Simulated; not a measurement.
MnSb: single-point calculation

System: MnSb (2 atoms in the cell).
Method: DFT, PBE, all-electron LAPW, scalar-relativistic, spin-polarised.

The structure derives from a Materials Project entry. It belongs to a series of runs on one base structure; here: stretched by +7 % along [0.0, 0.0, 1.0] at fixed volume; collinear moments without spin-orbit coupling, LAPW. Figures and captions count atoms from 1; the log counts them from 0 in places.

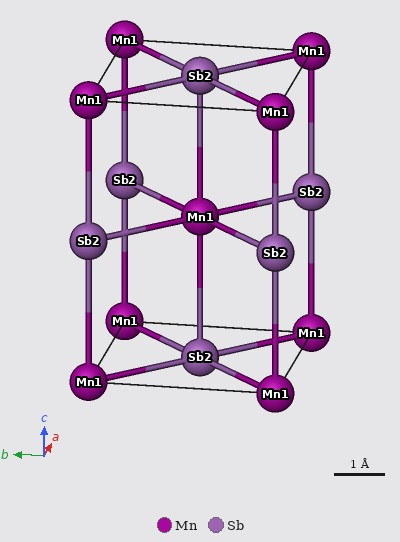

Figure 1. The structure as given in the input (ball-and-stick view of the cell 2 times as large as that of the calculation, set on its symmetry axes, seen at an oblique angle; atoms are numbered from 1 in the order of the input). Near neighbours in the crystal (not all of them lie inside the picture): Mn has 6 Sb at 2.70 to 2.99 Å; Sb has 6 Mn at 2.70 to 2.99 Å.

### The input
```yaml
crystal:
  lattice:
    - [0.0, 2.7020439545, 2.99066712]
    - [2.7020439545, 0.0, 2.99066712]
    - [2.7020439545, 2.7020439545, 0.0]
  atoms:
    - { symbol: Mn, position: [0.0, 0.0, 0.0], spin: 3.7 }
    - { symbol: Sb, position: [0.5, 0.5, 0.5] }
magnetization:
  spin_polarized: true
kpoints:
  mp_grid: { grid: [9, 9, 9] }
scf:
  occupations: { method: fermi_dirac, width: 0.1 }
  convergence: { dr2_threshold: 1.0e-09 }
  lower_state_search: "off"
hamiltonian:
  xc: pbe
  pseudopotentials: { kind: all_electron, lapw: { basis_error: 2.5e-05 } }
output:
  eigenvalues: false
checkpoint:
  write: state
  compress: false
  write_every: 100000
```

Command:
```bash
dft run input.yaml --threads 3 --pin off --max-ram 6144MiB --backend cpu --events-out ev --progress --plain --runs-dir out
```

### What the program printed
```
settings of this run that can trade accuracy for cost: output.eigenvalues: false. Do not mix this run's numbers with those of runs without the same settings; the input reference describes each key
LAPW: plane waves up to 9.967 Å⁻¹, error target 2.5e-5 eV per atom; small_component_spin mean_spin; Mn in spheres of 1.323 Å, 15 of its electrons in bands, Dirac shells []; Sb in spheres of 1.379 Å, 23 of its electrons in bands, Dirac shells [] (how accurate: hamiltonian.pseudopotentials.lapw.basis_error, Limitations)
Engine: dft, aarch64-unknown-linux-gnu
Pseudopotentials: kind: all_electron
Pseudopotential: Mn, LAPW, valence charge 15, lapw/all_electron/scalar/gaussian/Mn, Koelling and Harmon's equation, gaussian nucleus
Pseudopotential: Sb, LAPW, valence charge 23, lapw/all_electron/scalar/gaussian/Sb, Koelling and Harmon's equation, gaussian nucleus
Functional definition: PBE
  parameter kappa = 0.804
  parameter beta = 0.06672455060314922
  exchange = pbe_x(kappa = kappa, mu = beta*pi^2/3)
  correlation = pbe_c(beta = beta)
Crystal: 2 atoms, lattice volume = 43.670 Å³
Basis set: ecut = 378.4866922131293 eV, 733 PW (Γ), FFT grids on a1−a2, a2, a3, exchange–correlation at level 2
Bands: 26, of which v1, the nominal top of the filled ones, is band 19 counted from 1 (18 counted from 0)
Symmetry: 16 space group operations
Space group: I4/mmm (ITA 139), of the structure as read, at distance tolerance 3.5e-5 Å
Magnetic group: BNS 139.531 (UNI 1191), of the structure as read, at distance tolerance 3.5e-5 Å
k-points: 75 of 729
Non-local potential: Mn, projectors of the file, none
Non-local potential: Sb, projectors of the file, none
Initial density: superposition of atomic densities (chi_scale 0.1, normalization cell)
Starting moments: Σ|m| = 3.7 μB on 1 of 2 sites
Initial wavefunctions: plane waves of lowest kinetic energy (no species holds an atomic orbital)
Functional: x = pbe(κ = 0.804, μ = 0.2195149727645171), c = pbe(β = 0.06672455060314922)
iter 1 solved again at ethr=1.80e-3 eV; its pass at ethr=1.00e-1 eV (dr2=6.85e-1 eV) is discarded
SCF iter   1: F=—  HF=-207896.134042 eV  |F-HF|=—  |Δ(HF+E_count)|=         —  Δρ=1.54e-2 (↑1.54e-2 ↓1.48e-2)  dr2=6.84e-1  dr2_m=7.77e-3  M=3.402 μB ∫|m|=3.669 μB  β_m=0.30  ethr=1.80e-3  ⟨swp⟩=2.0  Hψ=25976  notcnv=0
preconditioner: auto → Kerker (q_TF=auto, 2.666 Å⁻¹)  [metal: Δε(μ)=0.002 eV  Ē_g=8.575 eV  σ=0.100 eV  W_gap=0.00  n_scr=14 (ndim 8)  ℏωp=19.5 eV  f_vac=0.000  D(μ)=2.11/eV (n_scr^D=14)]
spin=Collinear: Kerker preconditioning applied to the charge; magnetization (m = ρ↑ − ρ↓) channel mixes plain (no charge-response kernel on spin).
SCF iter   2: F=—  HF=-207896.051439 eV  |F-HF|=—  |Δ(HF+E_count)|=   8.26e-2  Δρ=1.52e-2 (↑5.50e-3 ↓1.52e-2)  dr2=1.83e-1  dr2_m=2.07e-2  M=3.785 μB ∫|m|=4.030 μB  β_m=1.00  ethr=1.80e-3  ⟨swp⟩=2.2  Hψ=11654  notcnv=0
SCF iter   3: F=—  HF=-207895.937532 eV  |F-HF|=—  |Δ(HF+E_count)|=   1.14e-1  Δρ=5.23e-3 (↑4.42e-3 ↓5.23e-3)  dr2=3.81e-2  dr2_m=6.68e-4  M=3.785 μB ∫|m|=4.087 μB  β_m=1.00  ethr=4.81e-4  ⟨swp⟩=2.1  Hψ=11573  notcnv=0
SCF iter   4: F=—  HF=-207895.943531 eV  |F-HF|=—  |Δ(HF+E_count)|=         —  Δρ=2.82e-3 (↑2.76e-3 ↓2.82e-3)  dr2=1.93e-2  dr2_m=4.19e-5  M=3.780 μB ∫|m|=4.090 μB  β_m=1.00  ethr=1.00e-4  ⟨swp⟩=2.0  Hψ=10730  notcnv=0
the basis was enlarged: its passes take 3.8 MiB over the memory plan, 3 of 3 planned eigensolver slots
SCF iter   5: F=—  HF=-207895.942879 eV  |F-HF|=—  |Δ(HF+E_count)|=   6.53e-4  Δρ=2.37e-3 (↑1.46e-3 ↓2.37e-3)  dr2=9.90e-3  dr2_m=2.69e-4  M=3.820 μB ∫|m|=4.132 μB  β_m=1.00  ethr=5.08e-5  ⟨swp⟩=2.1  Hψ=10754  notcnv=0
iter 6 solved again at ethr=1.76e-6 eV; its pass at ethr=2.60e-5 eV (dr2=6.70e-4 eV) is discarded
SCF iter   6: F=—  HF=-207895.939003 eV  |F-HF|=—  |Δ(HF+E_count)|=   3.88e-3  Δρ=5.27e-4 (↑4.80e-4 ↓5.27e-4)  dr2=6.69e-4  dr2_m=8.42e-6  M=3.811 μB ∫|m|=4.126 μB  β_m=0.30  ethr=1.76e-6  ⟨swp⟩=2.0  Hψ=18520  notcnv=0
SCF iter   7: F=—  HF=-207895.939158 eV  |F-HF|=—  |Δ(HF+E_count)|=   1.55e-4  Δρ=5.46e-4 (↑3.82e-4 ↓5.46e-4)  dr2=4.25e-4  dr2_m=1.36e-5  M=3.806 μB ∫|m|=4.121 μB  β_m=0.30  ethr=1.76e-6  ⟨swp⟩=2.0  Hψ=10710  notcnv=0
Mixer restart at iter 7: flushing history
spin-set hold released at iteration 7 (site moments contracting): the magnetisation degrees of freedom join the quasi-Newton model from the next iteration; the mixer history was flushed
SCF iter   8: F=—  HF=-207895.939037 eV  |F-HF|=—  |Δ(HF+E_count)|=   1.21e-4  Δρ=2.88e-4 (↑2.88e-4 ↓2.78e-4)  dr2=2.22e-4  dr2_m=5.34e-7  M=3.812 μB ∫|m|=4.127 μB  β_m=0.26  ethr=1.12e-6  ⟨swp⟩=2.2  Hψ=10749  notcnv=0
SCF iter   9: F=—  HF=-207895.938975 eV  |F-HF|=—  |Δ(HF+E_count)|=   6.17e-5  Δρ=2.36e-4 (↑2.24e-4 ↓2.36e-4)  dr2=1.00e-4  dr2_m=2.12e-6  M=3.809 μB ∫|m|=4.124 μB  β_m=0.57  ethr=5.84e-7  ⟨swp⟩=2.0  Hψ=10707  notcnv=0
SCF iter  10: F=—  HF=-207895.939015 eV  |F-HF|=—  |Δ(HF+E_count)|=   4.06e-5  Δρ=8.18e-5 (↑8.18e-5 ↓8.11e-5)  dr2=1.93e-5  dr2_m=3.59e-8  M=3.809 μB ∫|m|=4.124 μB  β_m=0.79  ethr=2.64e-7  ⟨swp⟩=2.0  Hψ=10711  notcnv=0
SCF iter  11: F=—  HF=-207895.939019 eV  |F-HF|=—  |Δ(HF+E_count)|=   3.70e-6  Δρ=1.60e-5 (↑1.60e-5 ↓1.55e-5)  dr2=7.64e-7  dr2_m=3.75e-10  M=3.808 μB ∫|m|=4.123 μB  β_m=0.70  ethr=5.07e-8  ⟨swp⟩=2.6  Hψ=10846  notcnv=0
SCF iter  12: F=—  HF=-207895.939019 eV  |F-HF|=—  |Δ(HF+E_count)|=   1.50e-7  Δρ=8.11e-6 (↑7.88e-6 ↓8.11e-6)  dr2=1.06e-7  dr2_m=4.79e-9  M=3.808 μB ∫|m|=4.123 μB  β_m=0.65  ethr=2.01e-9  ⟨swp⟩=2.7  Hψ=10882  notcnv=0
SCF iter  13: F=—  HF=-207895.939019 eV  |F-HF|=—  |Δ(HF+E_count)|=   4.93e-8  Δρ=3.94e-6 (↑3.94e-6 ↓3.35e-6)  dr2=1.92e-8  dr2_m=7.62e-10  M=3.808 μB ∫|m|=4.123 μB  β_m=0.82  ethr=2.80e-10  ⟨swp⟩=2.0  Hψ=10710  notcnv=0
SCF iter  14: F=-207895.939019 eV  HF=-207895.939019 eV  |F-HF|=1.46e-10  |Δ(HF+E_count)|=   7.25e-9  Δρ=4.17e-7 (↑3.64e-7 ↓4.17e-7)  dr2=2.92e-10  dr2_m=4.50e-12  M=3.808 μB ∫|m|=4.123 μB  ethr=5.04e-11  ⟨swp⟩=2.5  Hψ=11016  notcnv=0
SCF 1 converged in 14 iterations: F = -207895.939019 eV  dr2 = 2.92e-10
```

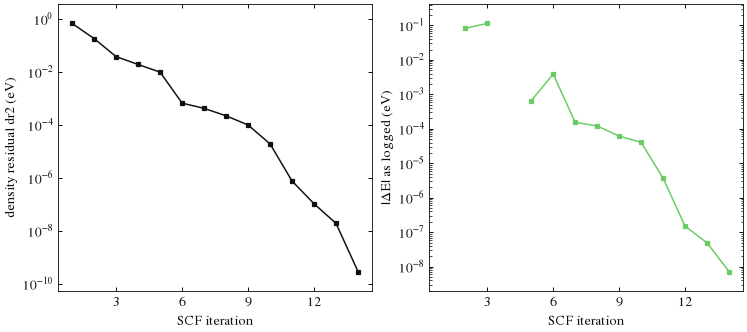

Figure 2. Convergence of the self-consistent field: density residual dr2 and size of the energy change against the SCF iteration. The residual falls at every step.

```
SCF converged after 14 iterations
Magnetization: 3.8081 μB (20.9041 up, 17.0959 down)
Absolute magnetization: 4.1231 μB (∫|ρ↑−ρ↓|)
Spin contamination: 0.1606 ħ² per cell (⟨S²⟩ above its minimum at these occupations)
Per-site moments (μB) at R_I (Å): [(3.8104681246636076, 1.3225847184677646), (-0.11170215312357357, 1.3794591957686428)]
Free energy (F): -207895.939019 eV
Harris-Foulkes:  -207895.939019 eV  (|F-HF|=1.46e-10)
Internal energy: -207895.905271 eV  (E = F + TS)
E sigma→0 (E₀):  -207895.922145 eV
Entropy (-TS):   -0.033748 eV (-16.874 meV/atom)
Fermi energy:    13.862183 eV
--- Per-component energies (eV) ---
  E_band       = -1126.558777
  E_kinetic    = 217799.826748
  E_xc         = -6069.229291
  E_electrostatic = -419626.502728  (all electrons and nuclei)
  E_smearing   = -0.033748  (= −TS)
  E_closure    = 0.000000  (closes the sum)
  E_atoms      = -207882.800801  (free atoms, spherical and without spin; not in F)
  Σ components = -207895.939019   (vs F -207895.939019, Δ=0.00e0)
  Basis errors (estimates in eV, not in F): energy 1.1e-5 per atom: plane waves 9.1e-6 (5.2e-6 summed), levels above the bands 5.2e-35, relativity 3.7e-9, radial functions 1.5e-6, core shells 2.3e-8; eigenvalues (radial functions only) 6.0e-8; not estimated: angular momenta, meshes, grids; target (lapw.basis_error) 2.5e-5; muffin-tin radii Mn 1.323 Å, Sb 1.379 Å
settings of this run that can trade accuracy for cost: output.eigenvalues: false. Do not mix this run's numbers with those of runs without the same settings; the input reference describes each key
```

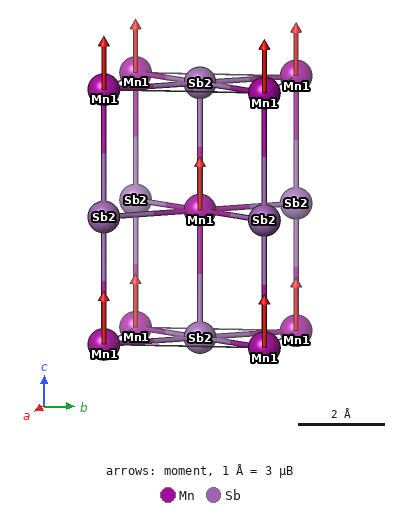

Figure 3. Magnetic moments of the sites as red arrows (ball-and-stick view of the cell 2 times as large as that of the calculation, set on its symmetry axes, seen slightly off an axis; atoms are numbered from 1 in the order of the input); small moments hardly show. The run is collinear, so the axis drawn is arbitrary. Site moments: Mn1 (3.81 μB); Sb2 (−0.11 μB). They are counted near the atoms and needn't add up to the moment of the cell.

### Summary

```tsv
quantity	value
outcome	converged
space group (tolerance 0.01 Å)	I4/mmm (139)
electrons in bands (core shells apart)	38
free energy	−207895.9390 eV
Fermi energy	13.862 eV
net moment of the cell	3.81 μB
integrated absolute moment	4.12 μB
hardware	3 threads of Arm Neoverse V2, 24 GiB of memory available, shared host
wall time	33 s (CPU time 92 s)
peak memory	0.94 GiB
```
